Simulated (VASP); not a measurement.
# LaRu₂: crystal structure

LaRu₂ (space group Fd3̄m, No. 227); a = 7.597 Å. Cell and atoms were relaxed with PBEsol in VASP.

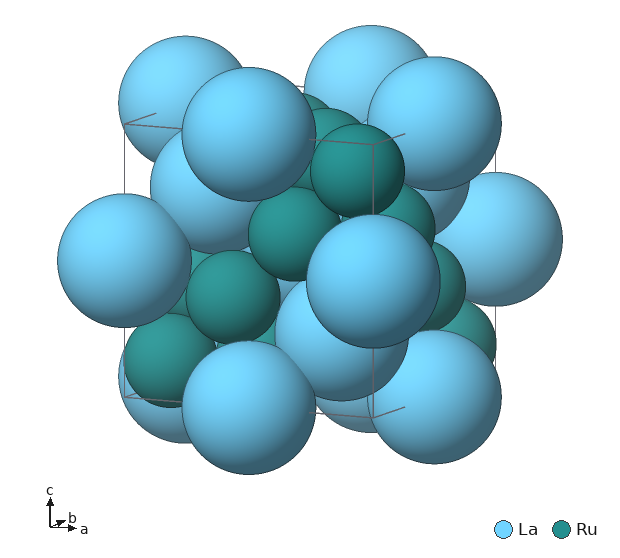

Balls are drawn so that nearest neighbours touch.

Around each La lie four La, at the corners of a regular tetrahedron, 3.29 Å away. Each Ru has six La and six Ru neighbours, six at 2.69 Å and six at 3.15 Å, at the corners of a distorted icosahedron.

The conventional cell holds 8 formula units in 438.5 Å³, which makes a density of 10.33 g/cm³. The relaxed cell's volume is 4.3 % smaller than the measured one.

The run (VASP, cell relaxation, PBEsol, LaRu2, 6 atoms, k-mesh 5×5×5, cutoff 520 eV) took 1.7 min on 2 MPI ranks of Intel Xeon 6975P-C (Granite Rapids), shared host.
